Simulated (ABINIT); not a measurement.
Related calculations, starting from AlP (F-43m).

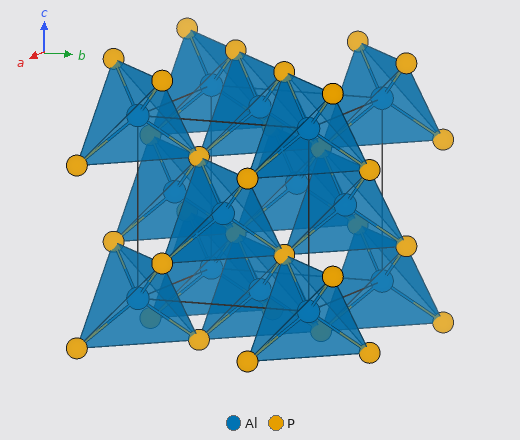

The structure (aluminium blue, phosphorus orange). Some periodic images of atoms are drawn too.

```
Al P
1.0
     0.00000    2.73648    2.73648
     2.73648    0.00000    2.73648
     2.73648    2.73648    0.00000
Al P
1 1
Direct
  0.00000 0.00000 0.00000
  0.75000 0.75000 0.75000
```

The cell and positions are those that the Materials Project relaxed with its own functionals (PBE, PBE+U or r2SCAN), kept fixed.

One G0W0 run on PBE (6×6×6 mesh, 228 bands, screening to 244.9 eV, Godby-Needs plasmon pole) corrected all points of the mesh. The rows give the highest filled level at some of them and its correction, each set counted from its own valence top. Program: ABINIT 10.8.3.

| k point | PBE level (eV) | correction (eV) |
| --- | --- | --- |
| (-0.333, 0.500, 0.167) | -2.647 | -0.073 |
| (0.333, 0.333, 0.000) | -1.718 | -0.072 |
| (-0.333, 0.333, 0.000) | -1.459 | -0.062 |
| (-0.333, 0.167, 0.000) | -0.8184 | -0.036 |
| (0.333, 0.000, 0.000) | -0.6109 | -0.028 |
| (0.167, 0.000, 0.000) | -0.2411 | -0.008 |

Question: Fit the values against the PBE level by a straight line and predict the withheld point, (-0.333, 0.333, 0.167) (PBE level = -1.967). How good is the prediction?

Least squares: the means are x = -1.249 and y = -0.046 eV; Σ(x − x̄)(y − ȳ) = 0.1078 and Σ(x − x̄)² = 3.826, so the slope is 0.02818.

correction: -0.011 +0.0282 x eV, with an r.m.s. residual of 0.009 eV. It predicts -0.067 eV; the run gave -0.057 eV, a miss of +0.010 eV, 15 % of the range of the series. The form holds roughly.

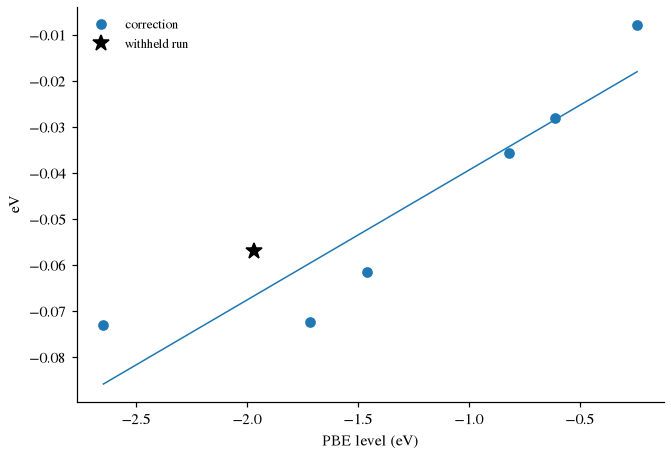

The fit and the withheld run.

A rigid shift has slope zero. Here the highest filled band is stretched by 2.8 %, and over these points the correction spans 0.07 eV.

Limits: not at the basis limit.

Measured cost of this study's runs, whether or not they are used above (ABINIT, PBE, AlP, 2 atoms, k-mesh 6×6×6, cutoff 18 Ha), all on 4 MPI ranks of Arm Neoverse V1, shared host:

| run | bands | screening cutoff | frequencies | wall time |
| --- | --- | --- | --- | --- |
| SCF | – | – | – | 3.5 s |
| states at fixed density | 236 | – | – | 7.9 s |
| screening | 228 | 9 Ha | plasmon pole | 2.6 min |
| G0W0 self-energy | 228 | 9 Ha | plasmon pole | 45 min |

Each time is that of one step. Some steps read the files of earlier runs, which need not all be listed here.

[Paths, hosts, dates, memory and timing lines, banners, echoed tables and standing remarks are left out of the program output.]

[Logs are printed without paths, hosts, clocks, repeated set-up lines and the standing remarks that a program may print on its own settings, such as how far it seeks lower states.]

[Runs of the session that timed out or met a known fault of the program may be left out.]

[Hosts, paths, dates, database ids (printed as entryN), source tags and the programs' standing remarks are cut or masked in the printed files.]

[G0W0 gaps are taken among the corrected bands and points alone; a level outside them can change the order at an edge.]

[Where the unnamed code stands beside ABINIT at settings called matched, ABINIT's density can come from a denser mesh and the files from another edition; pairs whose starting gaps differed by over 0.03 eV were left out, so agreement reads better than it is.]
